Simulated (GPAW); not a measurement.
# The K edge of Li

Li, cubic, space group Fm3̄m (No. 225); a = 4.404 Å. The nearest neighbours of the Li atom in question are 12 Li at 3.11 Å. The Li K edge was computed with LDA in GPAW, from dipole transitions into the empty bands. One of the 13 atoms of the repeated cell carries a core hole, and the excited electron sits in the lowest empty state. The lines are broadened by a Gaussian of 0.9 eV full width that widens to 3.5 eV at 25 eV.

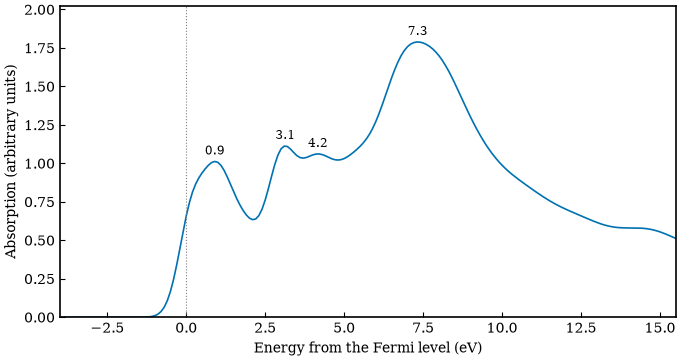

The curve maps the empty p states around the Li atom, as the electron comes from a 1s level. The curve peaks 7.3 eV above the Fermi level; further maxima stand at 0.9 eV, 3.1 eV and 4.2 eV. It climbs through half its greatest height at 0.4 eV. The holes repeat every 7.0 Å, close enough that they may still act on each other. At the upper end the intensity may be too low, as the partial waves used there are incomplete. Li normally takes another structure (Im3̄m).

The underlying crystal structure is not the ambient form of Li, or its cell was measured under non-ambient conditions.

Run times and hardware (GPAW, LDA, Li, cutoff 500 eV), all on 4 MPI ranks of Arm Neoverse V2, shared host:

| run | atoms | k-mesh | spectrum's k-mesh | empty bands | core hole | wall time |
| --- | --- | --- | --- | --- | --- | --- |
| SCF | 1 | 10×10×10 | – | – | – | 2.4 s |
| core-level spectrum | 13 | 4×4×4 | 5×5×5 | 168 | XCH | 2.8 min |
